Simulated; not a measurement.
# ZrN (sextet): the correlation ladder, def2-SVP

How much of the correlation energy of ZrN (sextet) does each wave-function method recover here?

Method: def2-SVP, core rule «outside noble gas», up to 5 orbitals frozen; program: unnamed code, Gaussian basis.

The runs, in order: UHF; CCSD(T) on ROHF; CCSD(T) on UHF; CISD; CCSDT(Q) on ROHF; CCSDT(Q) on UHF; CASSCF and MRCISD+Q, 9 electrons in 10 orbitals; CASSCF and NEVPT2, 9 electrons in 10 orbitals.

21 further runs of the same task are left out: 8 for a known fault of the program, 3 that didn't finish, 10 set aside as unsound or not needed.

## 1. What is computed

The geometry is a PBE0/def2-TZVP stationary point (not a proven minimum) of the parent state, kept for this charge and spin. No spin-orbit coupling is included. Elements past krypton take def2 core potentials.

2 atoms, charge 0, spin multiplicity 6.

Atoms are counted from 1 here; the program's logs count them from 0.

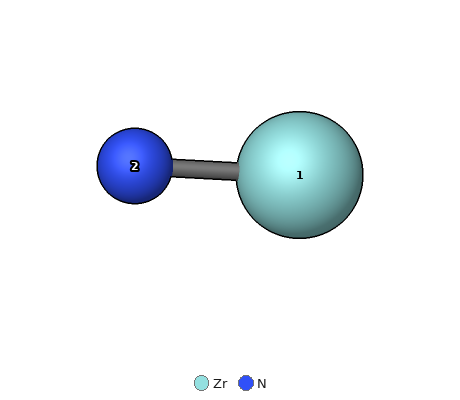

The geometry (zirconium light teal, nitrogen blue); atoms are numbered from 1 in the order of the file.

In the tables R marks a restricted open-shell determinant and U an unrestricted one; 'valence' is the active space of 9 electrons in 10 orbitals; energies count from the table's Hartree-Fock row.

## 2. UHF

Input file in.yaml:

```yaml
crystal:
  periodic: [false, false, false]
  atoms:
    - {symbol: Zr, position_ang: [0.000000, 0.000000, 0.000000]}
    - {symbol: N, position_ang: [0.000000, 0.000000, 1.771293]}
basis:
  gaussian: {orbitals: def2-SVP}
magnetization: {spin_polarized: true, initial_magnetization: 5}
hamiltonian: {xc: hf}
output: {orbitals: {seedname: orbitals}}
```

Run with:

```bash
dft run in.yaml --threads 1 --pin off --events-out ev --progress --plain --max-ram 2393MiB
```

The program printed (excerpt; [...] marks lines left out):

```text
Functional definition: HF
  name "HF"
  cite "Fock, Z. Phys. 61, 126 (1930) doi:10.1007/BF01340294"
  parent pbe
[...]
470 factors; integrals over basis functions are off by at most 9.2e-4 eV
[...]
mean field -2741.01855885 eV, -100.7305741086 hartree, gradient 4.0e-6 eV, S^2 8.761048; 12 other end points of the search recorded, 0 dependent functions left out
reference -2741.01855885 eV, -100.7305741086 hartree; 12, 7 occupied and 33, 38 virtual orbitals, 470 factors
Total energy: -2741.01855885 eV, -100.7305741086 hartree
```

Run time: 2.6 s. Hardware: 1 thread of Arm Neoverse V2, shared host.

From the report: ⟨S²⟩ of the determinant 8.761 (pure sextet: 8.75).

## 3. CCSD(T) on ROHF

Input file in.yaml:

```yaml
crystal:
  periodic: [false, false, false]
  atoms:
    - {symbol: Zr, position_ang: [0.000000, 0.000000, 0.000000]}
    - {symbol: N, position_ang: [0.000000, 0.000000, 1.771293]}
basis:
  gaussian: {orbitals: def2-SVP}
magnetization: {spin_polarized: false, initial_magnetization: 5}
correlation: {method: ccsd_t, electrons: outside_noble_gas}
output: {forces: true}
```

The command is unchanged.

The program printed (excerpt; [...] marks lines left out):

```text
Functional definition: HF
  name "HF"
  cite "Fock, Z. Phys. 61, 126 (1930) doi:10.1007/BF01340294"
  parent pbe
[...]
470 factors; integrals over basis functions are off by at most 9.2e-4 eV
[...]
mean field -2740.82587151 eV, -100.7234929794 hartree, gradient 2.2e-6 eV, S^2 8.750000; 39 other end points of the search recorded, 0 dependent functions left out
[...]
determinant -2740.82587151 eV, -100.7234929794 hartree, with singles and doubles -2745.32986303 eV, -100.8890116151 hartree
determinant -2740.82570718 eV, -100.7234869406 hartree, with singles and doubles -2745.32995129 eV, -100.8890148586 hartree
determinant -2740.81538139 eV, -100.7231074747 hartree, with singles and doubles -2745.36060439 eV, -100.8901413390 hartree
determinant -2740.58812917 eV, -100.7147561095 hartree, with singles and doubles -2745.08696695 eV, -100.8800853485 hartree
[...]
determinant -2740.52430840 eV, -100.7124107396 hartree, with singles and doubles -2744.96241377 eV, -100.8755081038 hartree
5 core orbitals not correlated: weight in the atoms' cores, before any rotation towards them, 0.934 or more for the frozen orbitals, at most 0.054 for the correlated occupied ones
reference -2740.81538139 eV, -100.7231074747 hartree; 7, 2 occupied and 33, 38 virtual orbitals, 470 factors
second order -3.87216085 eV of doubles, -0.07285702 eV of singles
cycle   1  -4.55191559 eV  change    4.4e-7 eV  update   2.9e-6
[...]
cycle   4  -4.55191619 eV  change   -2.3e-7 eV  update   7.9e-7
perturbative correction -0.15783754 eV, -0.0058004227 hartree
[...]
Total energy: -2745.52513512 eV, -100.8961877320 hartree
Atom 0 at     0.000000     0.000000     0.000000 Å, force     0.000000     0.000000    -8.760543 eV/Å
Atom 1 at     0.000000     0.000000     1.771293 Å, force    -0.000000     0.000000     8.760543 eV/Å
Dipole moment:    -0.000000     0.000000    -0.281501 e Å
```

It took 19 s on 1 thread of Arm Neoverse V2, shared host.

From the report: correlation -4.7098 eV; T1 0.026; largest double amplitude 0.06.

## 4. CCSD(T) on UHF

in.yaml, as its differences from that of step 3:

```diff
@@ -7,3 +7,3 @@
   gaussian: {orbitals: def2-SVP}
-magnetization: {spin_polarized: false, initial_magnetization: 5}
+magnetization: {spin_polarized: true, initial_magnetization: 5}
 correlation: {method: ccsd_t, electrons: outside_noble_gas}
```

Same command.

The program printed (excerpt; [...] marks lines left out):

```text
Functional definition: HF
  name "HF"
  cite "Fock, Z. Phys. 61, 126 (1930) doi:10.1007/BF01340294"
  parent pbe
[...]
470 factors; integrals over basis functions are off by at most 9.2e-4 eV
[...]
mean field -2741.01855885 eV, -100.7305741086 hartree, gradient 1.9e-6 eV, S^2 8.761048; 47 other end points of the search recorded, 0 dependent functions left out
determinant -2741.01855885 eV, -100.7305741086 hartree, with singles and doubles -2745.40565227 eV, -100.8917968180 hartree
determinant -2741.01827257 eV, -100.7305635881 hartree, with singles and doubles -2745.40589233 eV, -100.8918056402 hartree
determinant -2741.00429157 eV, -100.7300497959 hartree, with singles and doubles -2745.44026690 eV, -100.8930688825 hartree
determinant -2740.76539256 eV, -100.7212704190 hartree, with singles and doubles -2745.14791881 eV, -100.8823252880 hartree
[...]
determinant -2740.72278675 eV, -100.7197046845 hartree, with singles and doubles -2745.03817409 eV, -100.8782922440 hartree
5 core orbitals not correlated: weight in the atoms' cores, before any rotation towards them, 0.929 or more for the frozen orbitals, at most 0.057 for the correlated occupied ones
reference -2741.00429157 eV, -100.7300497959 hartree; 7, 2 occupied and 33, 38 virtual orbitals, 470 factors
second order -3.82603548 eV of doubles, -0.00000000 eV of singles
cycle   1  -4.44212570 eV  change    5.3e-7 eV  update   4.7e-6
[...]
cycle   5  -4.44212665 eV  change    6.6e-7 eV  update   7.4e-7
perturbative correction -0.15383379 eV, -0.0056532876 hartree
[...]
Total energy: -2745.60025201 eV, -100.8989482268 hartree
Atom 0 at     0.000000     0.000000     0.000000 Å, force     0.000000     0.000000    -8.693004 eV/Å
Atom 1 at     0.000000     0.000000     1.771293 Å, force    -0.000000    -0.000000     8.693004 eV/Å
Dipole moment:     0.000000    -0.000000    -0.284549 e Å
```

It took 21 s on 1 thread of Arm Neoverse V2, shared host.

From the report: ⟨S²⟩ of the determinant 8.761 (pure sextet: 8.75); correlation -4.5960 eV; T1 0.025; largest double amplitude 0.06.

## 5. CISD

Input file in.yaml:

```yaml
crystal:
  periodic: [false, false, false]
  atoms:
    - {symbol: Zr, position_ang: [0.000000, 0.000000, 0.000000]}
    - {symbol: N, position_ang: [0.000000, 0.000000, 1.771293]}
basis:
  gaussian: {orbitals: def2-SVP}
magnetization: {spin_polarized: false, initial_magnetization: 5}
correlation: {active_space: {ras: {orbitals: [2, 5, 33], electrons: 9, max_holes: 2, max_particles: 2}, fixed_orbitals: true}}
```

Launched as before.

The program printed (excerpt; [...] marks lines left out):

```text
Functional definition: HF
  name "HF"
  cite "Fock, Z. Phys. 61, 126 (1930) doi:10.1007/BF01340294"
  parent pbe
[...]
470 factors; integrals over basis functions are off by at most 9.2e-4 eV
[...]
mean field -2740.82587151 eV, -100.7234929794 hartree, gradient 2.2e-6 eV, S^2 8.750000; 23 other end points of the search recorded, 0 dependent functions left out
reference -2740.82587151 eV, -100.7234929794 hartree; 12, 7 occupied and 33, 38 virtual orbitals, 470 factors
state -2745.11072163 eV, -100.8809583169 hartree
Total energy: -2745.11072163 eV, -100.8809583169 hartree
```

It took 11 s on 1 thread of Arm Neoverse V2, shared host.

From the report: 107,799 determinants.

## 6. CCSDT(Q) on ROHF

in.yaml, as its differences from that of step 5:

```diff
@@ -8,2 +8,2 @@
 magnetization: {spin_polarized: false, initial_magnetization: 5}
-correlation: {active_space: {ras: {orbitals: [2, 5, 33], electrons: 9, max_holes: 2, max_particles: 2}, fixed_orbitals: true}}
+correlation: {method: ccsdt_q, electrons: outside_noble_gas}
```

The command is unchanged.

The program printed (excerpt; [...] marks lines left out):

```text
Functional definition: HF
  name "HF"
  cite "Fock, Z. Phys. 61, 126 (1930) doi:10.1007/BF01340294"
  parent pbe
[...]
813 factors; integrals over basis functions are off by at most 1.4e-7 eV
[...]
mean field -2740.82594740 eV, -100.7234957682 hartree, gradient 9.8e-10 eV, S^2 8.750000; 39 other end points of the search recorded, 0 dependent functions left out
[...]
determinant -2740.82594740 eV, -100.7234957682 hartree, with singles and doubles -2745.32993683 eV, -100.8890143272 hartree
determinant -2740.82578308 eV, -100.7234897296 hartree, with singles and doubles -2745.33002507 eV, -100.8890175700 hartree
determinant -2740.81545785 eV, -100.7231102847 hartree, with singles and doubles -2745.36067716 eV, -100.8901440131 hartree
determinant -2740.58821247 eV, -100.7147591708 hartree, with singles and doubles -2745.08704577 eV, -100.8800882452 hartree
[...]
determinant -2740.58818653 eV, -100.7147582175 hartree, with singles and doubles -2745.09668195 eV, -100.8804423684 hartree
determinant -2740.53508575 eV, -100.7128068000 hartree, with singles and doubles -2744.94948845 eV, -100.8750331068 hartree
determinant -2740.52438289 eV, -100.7124134771 hartree, with singles and doubles -2744.96249088 eV, -100.8755109374 hartree
[...]
5 core orbitals not correlated: weight in the atoms' cores, before any rotation towards them, 0.934 or more for the frozen orbitals, at most 0.054 for the correlated occupied ones
reference -2740.81545785 eV, -100.7231102847 hartree; 7, 2 occupied and 33, 38 virtual orbitals, 813 factors
second order -3.87215754 eV of doubles, -0.07285712 eV of singles
cycle   1  -4.30131552 eV  change   -3.6e-1 eV  update   8.1e-2
[...]
cycle  39  -4.74051430 eV  change   -3.4e-7 eV  update   6.2e-7
perturbative correction -0.00668008 eV, -0.0002454883 hartree
Total energy: -2745.56265223 eV, -100.8975664603 hartree
```

Run time: 42 s. Hardware: 1 thread of Arm Neoverse V2, shared host; peak memory 0.3 GiB.

From the report: correlation -4.7472 eV; T1 0.027; largest double amplitude 0.08.

## 7. CCSDT(Q) on UHF

in.yaml, as its differences from that of step 6:

```diff
@@ -7,3 +7,3 @@
   gaussian: {orbitals: def2-SVP}
-magnetization: {spin_polarized: false, initial_magnetization: 5}
+magnetization: {spin_polarized: true, initial_magnetization: 5}
 correlation: {method: ccsdt_q, electrons: outside_noble_gas}
```

Launched as before.

The program printed (excerpt; [...] marks lines left out):

```text
Functional definition: HF
  name "HF"
  cite "Fock, Z. Phys. 61, 126 (1930) doi:10.1007/BF01340294"
  parent pbe
[...]
813 factors; integrals over basis functions are off by at most 1.4e-7 eV
[...]
mean field -2741.01863434 eV, -100.7305768828 hartree, gradient 4.6e-10 eV, S^2 8.761048; 46 other end points of the search recorded, 0 dependent functions left out
determinant -2741.01863434 eV, -100.7305768828 hartree, with singles and doubles -2745.40572576 eV, -100.8917995189 hartree
determinant -2741.01834807 eV, -100.7305663624 hartree, with singles and doubles -2745.40596566 eV, -100.8918083351 hartree
determinant -2741.00436756 eV, -100.7300525882 hartree, with singles and doubles -2745.44033888 eV, -100.8930715274 hartree
determinant -2740.76547541 eV, -100.7212734637 hartree, with singles and doubles -2745.14799723 eV, -100.8823281699 hartree
[...]
determinant -2740.76526565 eV, -100.7212657554 hartree, with singles and doubles -2745.16082153 eV, -100.8827994543 hartree
determinant -2740.73093884 eV, -100.7200042684 hartree, with singles and doubles -2745.02576286 eV, -100.8778361399 hartree
determinant -2740.72286180 eV, -100.7197074425 hartree, with singles and doubles -2745.03825115 eV, -100.8782950759 hartree
5 core orbitals not correlated: weight in the atoms' cores, before any rotation towards them, 0.929 or more for the frozen orbitals, at most 0.057 for the correlated occupied ones
reference -2741.00436756 eV, -100.7300525882 hartree; 7, 2 occupied and 33, 38 virtual orbitals, 813 factors
second order -3.82603234 eV of doubles, -0.00000000 eV of singles
cycle   1  -4.18825134 eV  change   -3.6e-1 eV  update   8.1e-2
[...]
cycle  38  -4.62633462 eV  change   -5.4e-7 eV  update   5.4e-7
perturbative correction -0.00889761 eV, -0.0003269813 hartree
Total energy: -2745.63959979 eV, -100.9003942308 hartree
```

It took 44 s on 1 thread of Arm Neoverse V2, shared host; peak memory 0.26 GiB.

From the report: ⟨S²⟩ of the determinant 8.761 (pure sextet: 8.75); correlation -4.6352 eV; T1 0.026; largest double amplitude 0.08.

## 8. CASSCF and MRCISD+Q, 9 electrons in 10 orbitals

Input file in.yaml:

```yaml
crystal:
  periodic: [false, false, false]
  atoms:
    - {symbol: Zr, position_ang: [0.000000, 0.000000, 0.000000]}
    - {symbol: N, position_ang: [0.000000, 0.000000, 1.771293]}
basis:
  gaussian: {orbitals: def2-SVP}
magnetization: {spin_polarized: false, initial_magnetization: 5}
correlation: {method: fic_mrcisd_q, electrons: outside_noble_gas, active_space: {window: {electrons: 9, orbitals: 10}, shells: [{species: "N", l: s, shell: 2}, {species: "N", l: p, shell: 2}, {species: Zr, l: s, shell: 5}, {species: Zr, l: d, shell: 4}]}}
```

Launched as before.

The program printed (excerpt; [...] marks lines left out):

```text
Functional definition: HF
  name "HF"
  cite "Fock, Z. Phys. 61, 126 (1930) doi:10.1007/BF01340294"
  parent pbe
[...]
813 factors; integrals over basis functions are off by at most 1.4e-7 eV
[...]
mean field -2740.82594740 eV, -100.7234957682 hartree, gradient 2.5e-6 eV, S^2 8.750000; 24 other end points of the search recorded, 0 dependent functions left out
reference -2740.82594740 eV, -100.7234957682 hartree; 12, 7 occupied and 33, 38 virtual orbitals, 813 factors
state -2742.36458823 eV, -100.7800397759 hartree
contracted CI cycle   1: correlation 0.00000000 eV, 0.0000000000 hartree, residual 1.56e1 eV
contracted CI cycle   2: correlation -2.83346306 eV, -0.1041278467 hartree, residual 2.85e0 eV
contracted CI cycle   3: correlation -2.95116536 eV, -0.1084533265 hartree, residual 7.57e-1 eV
contracted CI cycle   4: correlation -2.96272503 eV, -0.1088781368 hartree, residual 3.36e-1 eV
contracted CI cycle   5: correlation -2.96540128 eV, -0.1089764871 hartree, residual 1.79e-1 eV
contracted CI cycle   6: correlation -2.96641427 eV, -0.1090137136 hartree, residual 1.28e-1 eV
contracted CI cycle   7: correlation -2.96682405 eV, -0.1090287730 hartree, residual 7.00e-2 eV
contracted CI cycle   8: correlation -2.96693436 eV, -0.1090328265 hartree, residual 3.40e-2 eV
contracted CI cycle   9: correlation -2.96695739 eV, -0.1090336730 hartree, residual 1.44e-2 eV
contracted CI cycle  10: correlation -2.96696153 eV, -0.1090338251 hartree, residual 6.58e-3 eV
contracted CI cycle  11: correlation -2.96696243 eV, -0.1090338582 hartree, residual 2.99e-3 eV
contracted CI cycle  12: correlation -2.96696262 eV, -0.1090338653 hartree, residual 1.39e-3 eV
state -2742.36458823 eV, -100.7800397759 hartree; corrected -2745.49265911 eV, -100.8949942605 hartree
Total energy: -2745.49265911 eV, -100.8949942605 hartree
Checks for a lower state left out: starts, orbital_swaps
```

Run time: 11 s. Hardware: 1 thread of Arm Neoverse V2, shared host; peak memory 0.54 GiB.

From the report: 2,688 determinants; active occupations 1.98, 1.97, 1.00, 1.00, 1.00, 1.00, 0.99, 0.03, 0.01, 0.01.

## 9. CASSCF and NEVPT2, 9 electrons in 10 orbitals

Input file in.yaml:

```yaml
crystal:
  periodic: [false, false, false]
  atoms:
    - {symbol: Zr, position_ang: [0.000000, 0.000000, 0.000000]}
    - {symbol: N, position_ang: [0.000000, 0.000000, 1.771293]}
basis:
  gaussian: {orbitals: def2-SVP}
magnetization: {spin_polarized: false, initial_magnetization: 5}
correlation: {method: sc_nevpt2, electrons: outside_noble_gas, active_space: {window: {electrons: 9, orbitals: 10}, shells: [{species: "N", l: s, shell: 2}, {species: "N", l: p, shell: 2}, {species: Zr, l: s, shell: 5}, {species: Zr, l: d, shell: 4}]}}
```

The command is unchanged.

The program printed (excerpt; [...] marks lines left out):

```text
Functional definition: HF
  name "HF"
  cite "Fock, Z. Phys. 61, 126 (1930) doi:10.1007/BF01340294"
  parent pbe
[...]
813 factors; integrals over basis functions are off by at most 1.4e-7 eV
[...]
mean field -2740.82594740 eV, -100.7234957682 hartree, gradient 2.5e-6 eV, S^2 8.750000; 24 other end points of the search recorded, 0 dependent functions left out
reference -2740.82594740 eV, -100.7234957682 hartree; 12, 7 occupied and 33, 38 virtual orbitals, 813 factors
state -2742.36458823 eV, -100.7800397759 hartree
state -2742.36458823 eV, -100.7800397759 hartree; corrected -2744.77236033 eV, -100.8685237687 hartree
Total energy: -2744.77236033 eV, -100.8685237687 hartree
Checks for a lower state left out: starts, orbital_swaps
```

Run time: 7 s. Hardware: 1 thread of Arm Neoverse V2, shared host.

From the report: 2,688 determinants; active occupations 1.98, 1.97, 1.00, 1.00, 1.00, 1.00, 0.99, 0.03, 0.01, 0.01.

## 10. How many determinants matter

Natural occupations of the CASSCF valence state about the gap (report; correlated orbitals 1 to 10): 1.984, 1.966, 1.000, 1.000, 1.000, 0.998, 0.992, 0.034, 0.013, 0.013. The count of effectively unpaired electrons, Σ n²(2 − n)², is 5.01; a single determinant of this spin has 5.

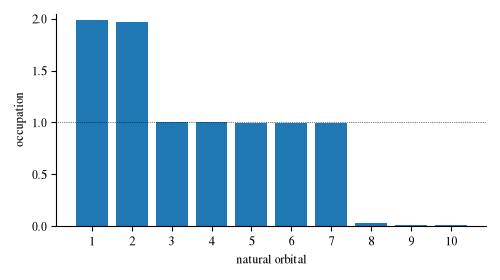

Natural occupations of the CASSCF valence state.

## 11. All levels against the top one

No level here is safe as a reference; RCCSDT(Q) serves as a yardstick only. Rows without a time come out of other runs: HF, MP2 and CCSD of CCSD(T), CCSDT of CCSDT(Q), CASSCF and MRCISD of the multireference runs. The times of RCCSD(T), UCCSD(T) include forces.

Differences are taken before rounding.

```csv
method,energy from the lowest RHF (meV),from RCCSDT(Q) (meV),time
RHF,0.0,+4736.8,
UHF,-192.7,+4544.1,2.6 s
RMP2,-3934.5,+802.3,
UMP2,-4004.5,+732.3,
RCCSD,-4541.4,+195.4,
UCCSD,-4620.5,+116.2,
RCCSD(T),-4699.3,+37.5,19 s
UCCSD(T),-4774.4,-37.6,21 s
RCCSDT,-4730.1,+6.7,
UCCSDT,-4804.8,-68.0,
RCCSDT(Q),-4736.8,0,42 s
UCCSDT(Q),-4813.7,-76.9,44 s
CASSCF valence,-1538.7,+3198.1,
NEVPT2 valence,-3946.5,+790.3,7 s
MRCISD valence,-4505.7,+231.1,
MRCISD+Q valence,-4666.8,+70.0,11 s
```

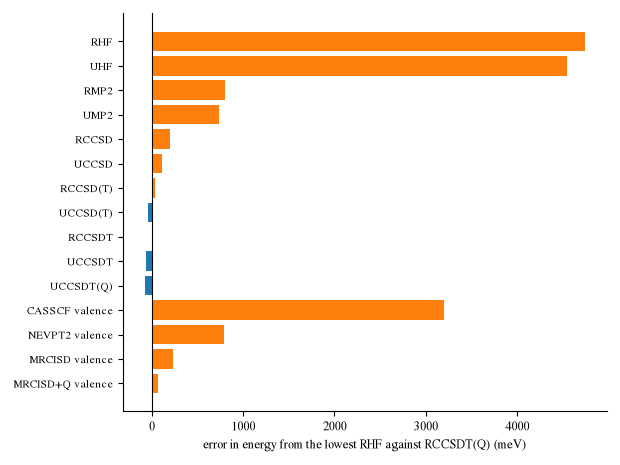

Error of each method against RCCSDT(Q).

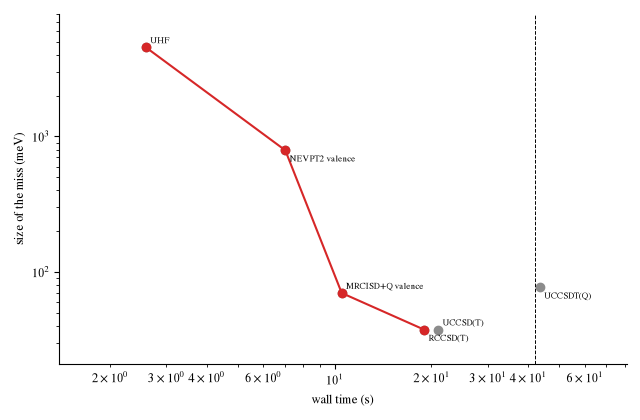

Miss against cost. Red marks the levels that no quicker level drawn beats (of those quicker than the yardstick), and the dashed line is the time of RCCSDT(Q). Times are from a shared host.

Not comparable, so not listed: CISD (they don't share determinant, frozen orbitals or solution with the rows shown, or repeat one).

## 12. What came out

| quantity | value |
| --- | --- |
| RCCSDT(Q) below the RHF energy | -4.7368 eV |
| RMP2 from RCCSDT(Q) | +802.3 meV |
| UMP2 from RCCSDT(Q) | +732.3 meV |
| RCCSD from RCCSDT(Q) | +195.4 meV |
| RCCSD(T) from RCCSDT(Q) | +37.5 meV |
| UCCSD(T) from RCCSDT(Q) | -37.6 meV |
| UCCSDT(Q) from RCCSDT(Q) | -76.9 meV |
| NEVPT2 valence from RCCSDT(Q) | +790.3 meV |
| MRCISD+Q valence from RCCSDT(Q) | +70.0 meV |
| T1 diagnostic | 0.026 |
| effectively unpaired electrons | 5.01 |

**Reading.** RCCSD(T) misses by +37.5 meV, 0.8 % of the correlation energy. CCSD(T) misses by +37.5 meV on the restricted determinant and by -37.6 meV on the unrestricted one; the two need not hold the same state or core. One determinant dominates. Coupled cluster took another determinant than the lowest Hartree-Fock one. Warnings: coupled cluster took another determinant than the lowest.
